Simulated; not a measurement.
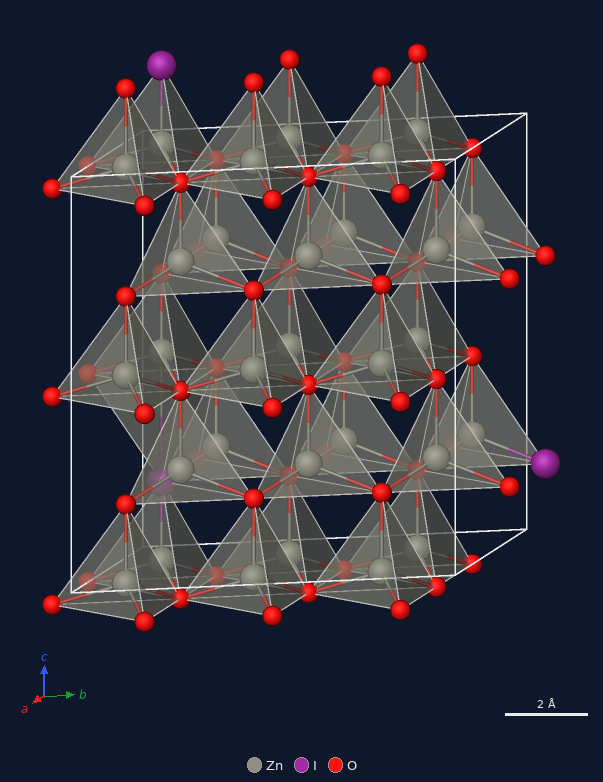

Figure 1. The structure (polyhedral view of the cell of the calculation, seen slightly off an axis; polyhedra are completed across the faces of the cell). An atom can appear more than once, as a periodic image.

Run report: Zn₂₄IO₂₃, field-gradient calculation (part 1 of 3)

System: Zn₂₄IO₂₃ (defect cell, 48 atoms in the cell).
Method: DFT, PBE, plane waves, PAW, spin-polarised.

The structure derives from an entry of the Crystallography Open Database.

The program's output:
```
I: output.efg is read without spin–orbit coupling, which moves field gradients at and beside such atoms by some per cent and up to a factor of two; PAW files take it under magnetization.noncollinear and magnetization.spin_orbit
Engine: dft, x86_64-unknown-linux-gnu
Pseudopotentials: kind: paw
Pseudopotential: Zn, paw, valence charge 12, recommended cutoff 420 eV (normal), Zn.paw
Pseudopotential: I, paw, valence charge 17, recommended cutoff 420 eV (normal), I.paw
Pseudopotential: O, paw, valence charge 6, recommended cutoff 420 eV (normal), O.paw
Functional definition: PBE
  parameter kappa = 0.804
  parameter beta = 0.06672455060314922
  exchange = pbe_x(kappa = kappa, mu = beta*pi^2/3)
  correlation = pbe_c(beta = beta)
Crystal: 48 atoms, lattice volume = 571.181 Å³
Basis set: ecut = 420 eV, 11187 PW (Γ), exchange–correlation on 90×144×144 points (8 copies of the dense FFT grid, shifted against one another)
Bands: 270, of which v1, the nominal top of the filled ones, is band 222 counted from 1 (221 counted from 0)
Symmetry: 1 space group operations
Space group: P1 (ITA 1), of the structure as read, at distance tolerance 8.3e-5 Å
Magnetic group: BNS 1.1 (UNI 1), of the structure as read, at distance tolerance 8.3e-5 Å
k-points: 8 of 12 (time reversal used)
Non-local potential: Zn, projectors of the file, l = 0: 2, l = 1: 2, l = 2: 3, l = 3: 1
Non-local potential: I, projectors of the file, l = 0: 2, l = 1: 2, l = 2: 2, l = 3: 2
Non-local potential: O, projectors of the file, l = 0: 2, l = 1: 2, l = 2: 1
PAW form: soft (Blöchl's): semilocal exchange-correlation on the pseudo side does not see the compensation charge
PAW one-centre angular grid: Zn, 590 points (default); XC on 64 Gauss nodes
PAW one-centre angular grid: I, 590 points (default); XC on 64 Gauss nodes
PAW one-centre angular grid: O, 110 points (default); XC on 64 Gauss nodes
Initial density: superposition of atomic densities (chi_scale 0.1, normalization cell, long waves kept (reshape's long-wave potential 0.40 eV rms))
Starting moments: Σ|m| = 1 μB on 1 of 48 sites
Initial wavefunctions: pseudopotential atomic-orbital guess
Functional: x = pbe(κ = 0.804, μ = 0.2195149727645171), c = pbe(β = 0.06672455060314922)
SCF iter   1: F=—  HF=-100225.658580 eV  |F-HF|=—  |Δ(HF+E_count)|=         —  Δρ=4.98e-2 (↑4.98e-2 ↓4.91e-2)  dr2=2.88e1  dr2_m=7.11e-1  M=0.010 μB ∫|m|=0.074 μB  β_m=0.10  ethr=3.10e-3  ⟨swp⟩=8.0  Hψ=20079  notcnv=0
preconditioner: auto → Kerker (q_TF=auto, 2.615 Å⁻¹)  [metal: Δε(μ)=0.498 eV  Ē_g=13.970 eV  σ=0.300 eV  W_gap=0.43  n_scr=172 (ndim 16)  ℏωp=32.3 eV  f_vac=0.000  D(μ)=2.57/eV (n_scr^D=4)]
spin=Collinear: Kerker preconditioning applied to the charge; magnetization (m = ρ↑ − ρ↓) channel mixes plain (no charge-response kernel on spin).
SCF iter   2: F=—  HF=-100222.828434 eV  |F-HF|=—  |Δ(HF+E_count)|=    2.83e0  S|Δr|=    0.00e0  Δρ=4.27e-2 (↑4.27e-2 ↓4.20e-2)  dr2=2.16e1  dr2_m=5.78e-1  M=0.009 μB ∫|m|=0.069 μB  β_m=0.10  ethr=3.10e-3  ⟨swp⟩=1.0  Hψ=4976  notcnv=0  defer=1
SCF iter   3: F=—  HF=-100217.885524 eV  |F-HF|=—  |Δ(HF+E_count)|=    4.94e0  S|Δr|=    0.00e0  Δρ=1.33e-2 (↑1.33e-2 ↓1.32e-2)  dr2=1.71e0  dr2_m=4.66e-1  M=0.008 μB ∫|m|=0.056 μB  β_m=0.10  ethr=3.10e-3  ⟨swp⟩=2.0  Hψ=6886  notcnv=0  defer=1
SCF iter   4: F=—  HF=-100216.965417 eV  |F-HF|=—  |Δ(HF+E_count)|=   9.20e-1  S|Δr|=    0.00e0  Δρ=1.17e-2 (↑1.17e-2 ↓1.17e-2)  dr2=1.44e0  dr2_m=3.79e-1  M=0.007 μB ∫|m|=0.051 μB  β_m=0.10  ethr=3.86e-4  ⟨swp⟩=2.0  Hψ=7723  notcnv=0  defer=645
SCF iter   5: F=—  HF=-100216.039150 eV  |F-HF|=—  |Δ(HF+E_count)|=   9.26e-1  S|Δr|=    0.00e0  Δρ=9.06e-3 (↑8.18e-3 ↓9.06e-3)  dr2=2.40e-1  dr2_m=3.06e-1  M=0.006 μB ∫|m|=0.046 μB  β_m=0.10  ethr=3.25e-4  ⟨swp⟩=2.0  Hψ=7268  notcnv=0  defer=645
SCF iter   6: F=—  HF=-100215.716714 eV  |F-HF|=—  |Δ(HF+E_count)|=   3.22e-1  S|Δr|=    0.00e0  Δρ=8.28e-3 (↑7.55e-3 ↓8.28e-3)  dr2=1.89e-1  dr2_m=2.48e-1  M=0.006 μB ∫|m|=0.042 μB  β_m=0.10  ethr=5.41e-5  ⟨swp⟩=2.0  Hψ=7809  notcnv=0  defer=646
SCF iter   7: F=—  HF=-100215.812979 eV  |F-HF|=—  |Δ(HF+E_count)|=   9.63e-2  S|Δr|=    0.00e0  Δρ=6.43e-3 (↑6.28e-3 ↓6.43e-3)  dr2=2.91e-2  dr2_m=2.02e-1  M=0.005 μB ∫|m|=0.038 μB  β_m=0.10  ethr=4.27e-5  ⟨swp⟩=2.1  Hψ=6861  notcnv=0  defer=646
SCF iter   8: F=—  HF=-100215.747475 eV  |F-HF|=—  |Δ(HF+E_count)|=   6.55e-2  S|Δr|=    0.00e0  Δρ=5.74e-3 (↑5.65e-3 ↓5.74e-3)  dr2=1.85e-2  dr2_m=1.64e-1  M=0.005 μB ∫|m|=0.035 μB  β_m=0.10  ethr=6.57e-6  ⟨swp⟩=2.0  Hψ=6999  notcnv=0  defer=646
SCF iter   9: F=—  HF=-100215.722901 eV  |F-HF|=—  |Δ(HF+E_count)|=   2.46e-2  S|Δr|=    0.00e0  Δρ=5.14e-3 (↑5.14e-3 ↓5.09e-3)  dr2=1.07e-2  dr2_m=1.33e-1  M=0.004 μB ∫|m|=0.032 μB  β_m=0.10  ethr=4.17e-6  ⟨swp⟩=2.0  Hψ=7012  notcnv=0  defer=646
SCF iter  10: F=—  HF=-100215.733941 eV  |F-HF|=—  |Δ(HF+E_count)|=   1.10e-2  S|Δr|=    0.00e0  Δρ=4.61e-3 (↑4.61e-3 ↓4.56e-3)  dr2=8.29e-3  dr2_m=1.08e-1  M=0.004 μB ∫|m|=0.029 μB  β_m=0.10  ethr=2.41e-6  ⟨swp⟩=2.0  Hψ=7817  notcnv=0  defer=646
SCF iter  11: F=—  HF=-100215.759561 eV  |F-HF|=—  |Δ(HF+E_count)|=   2.56e-2  S|Δr|=    0.00e0  Δρ=4.11e-3 (↑4.10e-3 ↓4.11e-3)  dr2=3.40e-3  dr2_m=8.78e-2  M=0.003 μB ∫|m|=0.027 μB  β_m=0.10  ethr=1.87e-6  ⟨swp⟩=2.0  Hψ=6980  notcnv=0  defer=646
Mixer restart at iter 11: flushing history
spin-set hold released at iteration 11 (site moments contracting): the magnetisation degrees of freedom join the quasi-Newton model from the next iteration; the mixer history was flushed
SCF iter  12: F=—  HF=-100215.760195 eV  |F-HF|=—  |Δ(HF+E_count)|=   6.34e-4  S|Δr|=    0.00e0  Δρ=3.71e-3 (↑3.70e-3 ↓3.71e-3)  dr2=3.62e-3  dr2_m=7.14e-2  M=0.003 μB ∫|m|=0.024 μB  β_m=0.51  ethr=7.68e-7  ⟨swp⟩=2.5  Hψ=6416  notcnv=0  defer=646
SCF iter  13: F=—  HF=-100215.767807 eV  |F-HF|=—  |Δ(HF+E_count)|=   7.61e-3  S|Δr|=    0.00e0  Δρ=3.87e-4 (↑3.51e-4 ↓3.87e-4)  dr2=1.76e-3  dr2_m=4.29e-4  M=0.000 μB ∫|m|=0.004 μB  β_m=0.47  ethr=7.68e-7  ⟨swp⟩=2.0  Hψ=7227  notcnv=0  defer=646
SCF iter  14: F=—  HF=-100215.767174 eV  |F-HF|=—  |Δ(HF+E_count)|=   6.33e-4  S|Δr|=    0.00e0  Δρ=7.25e-5 (↑7.25e-5 ↓7.03e-5)  dr2=1.08e-3  dr2_m=5.59e-6  M=0.000 μB ∫|m|=0.002 μB  β_m=0.69  ethr=3.98e-7  ⟨swp⟩=2.0  Hψ=6746  notcnv=0  defer=646
SCF iter  15: F=—  HF=-100215.767167 eV  |F-HF|=—  |Δ(HF+E_count)|=   6.67e-6  S|Δr|=    0.00e0  Δρ=6.14e-5 (↑5.78e-5 ↓6.14e-5)  dr2=8.18e-4  dr2_m=8.67e-7  M=0.000 μB ∫|m|=0.001 μB  β_m=0.85  ethr=2.44e-7  ⟨swp⟩=1.1  Hψ=3675  notcnv=0  defer=646
SCF iter  16: F=—  HF=-100215.767028 eV  |F-HF|=—  |Δ(HF+E_count)|=   1.40e-4  S|Δr|=    0.00e0  Δρ=4.91e-5 (↑4.26e-5 ↓4.91e-5)  dr2=2.47e-4  dr2_m=4.64e-7  M=-0.000 μB ∫|m|=0.001 μB  β_m=0.88  ethr=1.85e-7  ⟨swp⟩=2.0  Hψ=6760  notcnv=0  defer=646
SCF iter  17: F=—  HF=-100215.767013 eV  |F-HF|=—  |Δ(HF+E_count)|=   1.47e-5  S|Δr|=    0.00e0  Δρ=5.64e-5 (↑5.64e-5 ↓5.40e-5)  dr2=1.17e-4  dr2_m=1.27e-7  M=-0.000 μB ∫|m|=0.000 μB  β_m=0.79  ethr=5.58e-8  ⟨swp⟩=2.0  Hψ=6815  notcnv=0  defer=646
SCF iter  18: F=—  HF=-100215.766988 eV  |F-HF|=—  |Δ(HF+E_count)|=   2.53e-5  S|Δr|=    0.00e0  Δρ=2.48e-5 (↑2.48e-5 ↓2.36e-5)  dr2=3.89e-5  dr2_m=5.92e-8  M=-0.000 μB ∫|m|=0.000 μB  β_m=0.81  ethr=2.65e-8  ⟨swp⟩=2.0  Hψ=6807  notcnv=0  defer=646
SCF iter  19: F=—  HF=-100215.765830 eV  |F-HF|=—  |Δ(HF+E_count)|=   1.16e-3  S|Δr|=    0.00e0  Δρ=1.90e-5 (↑1.84e-5 ↓1.90e-5)  dr2=9.40e-6  dr2_m=6.33e-9  M=-0.000 μB ∫|m|=0.000 μB  β_m=0.70  ethr=8.77e-9  ⟨swp⟩=2.1  Hψ=7719  notcnv=0  defer=646
SCF iter  20: F=—  HF=-100215.765829 eV  |F-HF|=—  |Δ(HF+E_count)|=   1.41e-6  S|Δr|=    0.00e0  Δρ=6.02e-6 (↑6.02e-6 ↓5.94e-6)  dr2=3.05e-6  dr2_m=5.72e-9  M=-0.000 μB ∫|m|=0.000 μB  β_m=0.85  ethr=2.12e-9  ⟨swp⟩=2.1  Hψ=6690  notcnv=0  defer=646
SCF iter  21: F=—  HF=-100215.765829 eV  |F-HF|=—  |Δ(HF+E_count)|=   1.12e-7  S|Δr|=    0.00e0  Δρ=3.62e-6 (↑3.50e-6 ↓3.62e-6)  dr2=6.00e-7  dr2_m=1.69e-9  M=0.000 μB ∫|m|=0.000 μB  β_m=0.93  ethr=6.89e-10  ⟨swp⟩=2.0  Hψ=6741  notcnv=0  defer=646
SCF iter  22: F=—  HF=-100215.765829 eV  |F-HF|=—  |Δ(HF+E_count)|=   4.18e-8  S|Δr|=    0.00e0  Δρ=2.01e-6 (↑2.01e-6 ↓1.98e-6)  dr2=1.84e-7  dr2_m=3.00e-10  M=0.000 μB ∫|m|=0.000 μB  β_m=0.93  ethr=1.35e-10  ⟨swp⟩=2.0  Hψ=6998  notcnv=0  defer=646
SCF iter  23: F=—  HF=-100215.765829 eV  |F-HF|=—  |Δ(HF+E_count)|=   1.89e-9  S|Δr|=    0.00e0  Δρ=2.08e-6 (↑2.06e-6 ↓2.08e-6)  dr2=1.07e-7  dr2_m=5.71e-11  M=0.000 μB ∫|m|=0.000 μB  β_m=0.73  ethr=2.26e-11  ⟨swp⟩=13.0  Hψ=26015  notcnv=0
SCF iter  24: F=-100215.765829 eV  HF=-100215.765829 eV  |F-HF|=1.74e-8  |Δ(HF+E_count)|=   4.33e-8  S|Δr|=    0.00e0  Δρ=5.17e-7 (↑5.17e-7 ↓5.13e-7)  dr2=2.53e-8  dr2_m=1.72e-11  M=0.000 μB ∫|m|=0.000 μB  ethr=2.26e-11  ⟨swp⟩=4.0  Hψ=13598  notcnv=0
SCF 1 converged in 24 iterations: F = -100215.765829 eV  dr2 = 2.53e-8
  greatest PAW one-centre occupation: 1.000 electrons in one spin orbital (limit 2), on the I atom at site 24 (counted from 0), in its partial waves of l = 2
```

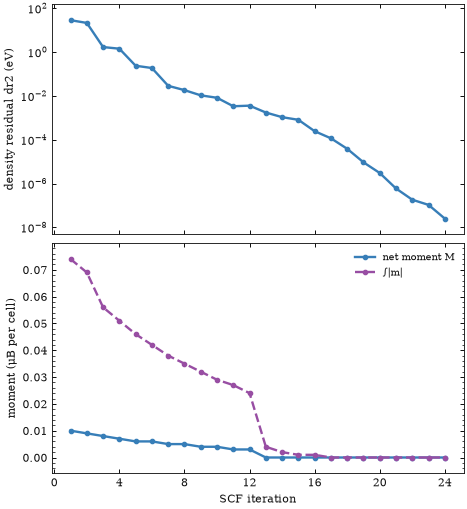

Figure 2. Convergence of the self-consistent field: density residual dr2 and magnetic moment against the SCF iteration. The residual falls almost steadily, with no more than small rises. The net moment stays at 0.0 μB per cell, and ∫|m| falls to zero.

```
WARN: the starting moments were not kept: the SCF closed with an absolute magnetisation of 5.6e-6 μB, where they sum to 1 μB in size (1 site). That is at most 0.1 of that sum. Measured as dr2_m measures the in/out step, that magnetisation stands 1.1e-12 eV from none, at or under the dr2_threshold of 1.0e-7 eV: it is no larger than a step whose dr2_m would equal this threshold. The system may hold no moment; this SCF shows only that its start led to no more than that. To try another start: raise the starting moments (crystal.atoms[].spin, magnetization.per_species, magnetization.initial_magnetization, or on a non-collinear deck that types none of these the spinor_matrix: blocks that start its atoms; where the total moment is fixed, keep their sum and leave initial_magnetization as it is; typed ones take the place of any that the run laid by itself, positive ones on a crystal's lanthanoids without a Hubbard term where scf.initial_density.shell_occupations: [] is typed) or, if the notice of its spin-set hold's release reads "site moments contracting" or "site moments show no strong build", lengthen the hold (scf.mixing.spin_hold: { on: { confirm: 4 } }). Each may lead to a state that holds a moment. A second SCF, from the converged charge density, with the starting moments and any scf.initial_density.shell_occupations laid on it anew, would have followed, and was not run: the deck does not ask for one (magnetization.retry_lost_moments is false, the default). To let it run, set magnetization.retry_lost_moments: true and run the deck again, where that key's refused combinations let it; where memory then withholds it, that run's warning says so.
this state was not tested for a lower state beside it, because cold or Methfessel-Paxton smearing, or corrected tetrahedra, fill the levels in a way that the test cannot read (fill_not_monotonic; see scf.lower_state_search)
SCF converged after 24 iterations
Magnetization: 0.0000 μB (221.5000 up, 221.5000 down)
Absolute magnetization: 0.0000 μB (∫|ρ↑−ρ↓|, with the PAW one-centre terms)
Spin contamination: 0.0000 ħ² per cell (⟨S²⟩ above its minimum at these occupations)
Per-site moments (μB) at R_I (Å): [(7.664211897809444e-8, 0.8138690043371248), (-1.4867425467304368e-10, 0.8138690043371254), (-1.4505645249330183e-10, 0.8138690043371248), (-3.2945323216321224e-10, 0.8138690043371254), (7.632036698649895e-8, 0.8138690043371248), (-3.6920502099969053e-10, 0.8138690043371254), (7.627285413604279e-8, 0.8138690043371248), (-2.2333072823783991e-10, 0.8138690043371254), (-2.1061356785394945e-9, 0.8138690043371248), (-3.187697838039597e-10, 0.8138690043371254), (-3.7010784916624005e-9, 0.8138690043371248), (-1.8905503038775614e-10, 0.8138690043371254), (7.281448333052238e-8, 0.8138690043371251), (-3.098044054720746e-9, 0.8138690043371254), (-2.0042275613163927e-9, 0.8138690043371251), (-3.348813755929975e-10, 0.8138690043371254), (-1.7244660735975686e-9, 0.8138690043371251), (-3.1003445866157785e-10, 0.8138690043371254), (-3.893259599853491e-9, 0.8138690043371251), (-6.162166663153444e-10, 0.8138690043371254), (-1.9579738675946064e-9, 0.8138690043371251), (-2.890841564992465e-10, 0.8138690043371254), (-1.862877559639696e-9, 0.8138690043371251), (-7.021082682366301e-10, 0.8138690043371254), (-1.2089483887134803e-7, 0.8138690043371251), (7.4433860201655514e-9, 0.8138690043371254), (-1.6466804156928215e-7, 0.8138690043371251), (-4.906197603578771e-9, 0.8138690043371254), (-1.6800972584063455e-7, 0.8138690043371251), (-5.28101832555716e-9, 0.8138690043371254), (-2.562837944596468e-7, 0.8138690043371251), (-2.1268040343843643e-8, 0.8138690043371254), (-1.4780367331221388e-7, 0.8138690043371251), (-6.086251605986859e-9, 0.8138690043371254), (-1.5603797630748334e-7, 0.8138690043371251), (-9.163003237066263e-9, 0.8138690043371254), (-1.8676526420984187e-7, 0.8138690043371248), (-1.7515791534667285e-7, 0.8138690043371254), (2.3555368037933586e-9, 0.8138690043371248), (-3.1409011039274127e-9, 0.8138690043371254), (-1.8528250441466864e-7, 0.8138690043371248), (-1.6870901614223018e-7, 0.8138690043371254), (-1.846372619643382e-7, 0.8138690043371248), (-1.7382515666594264e-7, 0.8138690043371254), (1.479922585587309e-8, 0.8138690043371248), (9.582495518227296e-9, 0.8138690043371254), (1.8411751755771655e-8, 0.8138690043371248), (1.0392797187017307e-8, 0.8138690043371254)]
Free energy (F): -100215.765829 eV
Harris-Foulkes:  -100215.765829 eV  (|F-HF|=1.74e-8)
Internal energy: -100215.730024 eV  (E = F + TS)
E sigma→0 (E₀):  -100215.753894 eV
Entropy (-TS):   -0.035805 eV (-0.746 meV/atom)
Fermi energy:    10.383321 eV
Step filling:    the computed levels leave a gap of 0.0011 eV = 0.0 smearing widths at the electron count; against every level under it full and every level over it empty, smearing changes F+E_penalty+E_count by -41.291 meV and its σ→0 estimate by -29.356 meV
--- Per-component energies (eV) ---
  E_band       = 610.316841
  E_kinetic    = 7392.655971
  E_local      = -49474.468474  (includes V_loc(G=0)·N_el)
  E_nonlocal   = 15871.489582
  E_hartree    = 20627.721620
  E_xc         = -5115.125284
  E_vxc        = -3540.860624  (∫ρ·V_xc dr)
  E_paw        = -52402.188055  (= ΣΔE_a)
  E_vpaw       = -10893.988974  (= ΣTr[D̂ρ^β])
  E_aug_tail   = 0.048342  (compensation charges beyond the density's cutoff)
  E_ewald      = -37115.863725
  E_smearing   = -0.035805  (= −TS)
  E_closure    = -0.000000  (closes the sum)
  Σ components = -100215.765829   (vs F -100215.765829, Δ=0.00e0)
```

Cost: the run behind this (48 atoms in its input) needed 2.9 min of wall time on 4 threads of Intel Xeon Platinum 8259CL (Skylake/Cascade Lake), with a peak memory of 4.1 GiB. The command was `dft run input.yaml --threads 4 --pin off --max-ram 10240MiB --backend cpu --events-out ev --progress --plain --runs-dir out`. The host was shared, so the time is rough. The program was a development build.
